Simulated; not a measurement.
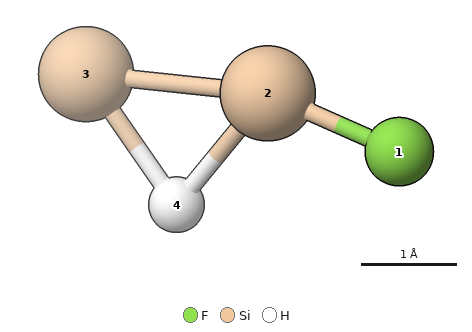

The input geometry (ball-and-stick view, seen at a tilt; atoms are numbered from 1 in the order of the input). Bond lengths as drawn: F–Si 1.59 Å, H–Si 1.67 to 1.70 Å and Si–Si 2.10 Å.

Run report: Si$_{2}$HF, single-point calculation

Si$_{2}$HF, computed with RKS PBE-D4/def2-TZVPP.

The geometry comes from this level: PBE0-D4/def2-TZVP.

**Input file**
```yaml
crystal:
  periodic: [false, false, false]
  atoms:
    - {symbol: F, position_ang: [-0.872923, -0.398102, 1.677347]}
    - {symbol: Si, position_ang: [0.098712, 0.204245, 0.568091]}
    - {symbol: Si, position_ang: [1.026726, 0.615007, -1.274415]}
    - {symbol: H, position_ang: [-0.252514, -0.421151, -0.971024]}
basis:
  gaussian: {orbitals: def2-TZVPP}
hamiltonian: {xc: pbe, dispersion: d4}
```

Hardware: 2 threads of Intel Xeon, 11 GiB of memory available, shared host.

Launch command:
```bash
dft run in.yaml --threads 2 --pin off --events-out ev --progress --plain --max-ram 4352MiB
```

**The program's output**
```
Functional definition: PBE
  name "PBE"
  cite "Perdew, Burke & Ernzerhof, Phys. Rev. Lett. 77, 3865 (1996) doi:10.1103/PhysRevLett.77.3865"
  parent pbe
  parameter kappa = 0.804
  parameter beta = 0.06672455060314922
  exchange = pbe_x(kappa = kappa, mu = beta*pi^2/3)
  correlation = pbe_c(beta = beta)
791 factors; their error is unknown
mean field evaluation 1: about -18475.0443 eV, gradient 3.9e1 eV
mean field evaluation 2: about -18469.1062 eV, gradient 7.4e1 eV
mean field evaluation 4: about -18478.0591 eV, gradient 7.0e0 eV
mean field evaluation 8: about -18478.2496 eV, gradient 4.4e-2 eV
mean field evaluation 16: about -18478.2187 eV, gradient 2.4e-5 eV
mean field -18478.21868964 eV, -679.0620118577 hartree, gradient 2.2e-5 eV, S^2 0.000000; 0 other end points of the search recorded, 0 dependent functions left out
reference -18478.21871957 eV, -679.0620129578 hartree; 19, 19 occupied and 110, 110 virtual orbitals, 791 factors
Total energy: -18478.30851999 eV, -679.0653130624 hartree
```

**Key numbers**

- outcome: converged
- total energy: −18478.3085 eV
- mean-field energy: −18478.2187 eV
- dispersion energy: −0.0898 eV
- SCF solution under orbital rotations: stable
- wall time: 0.95 s (CPU time 1.7 s)
- peak memory: 0.15 GiB
